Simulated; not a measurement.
# SrMg₂Sb₂ seen along its three axes

SrMg₂Sb₂ in the trigonal space group P3̄m1, with a = 4.696 Å and c = 7.749 Å. Cell and atoms were relaxed with PBEsol.

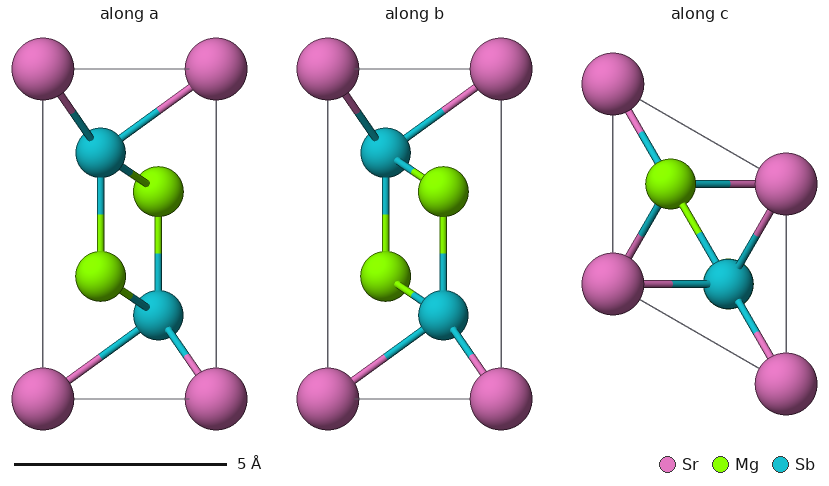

Down c the outline of the cell is a rhombus with angles of 60° and 120°, 4.70 Å on a side. The other two views show the cell's height c = 7.75 Å.

Atoms that lie behind one another merge in such a view: the 12 balls drawn show at 8 places down a, 8 places down b and 6 places down c.

The structure is taken as given: this run doesn't tell whether it is the form that the compound takes at room conditions.

The run (cell relaxation, PBEsol, SrMg2Sb2, 5 atoms, k-mesh 7×7×4, cutoff 420 eV) took 39 s on 1 thread of Arm Neoverse V2, shared host.
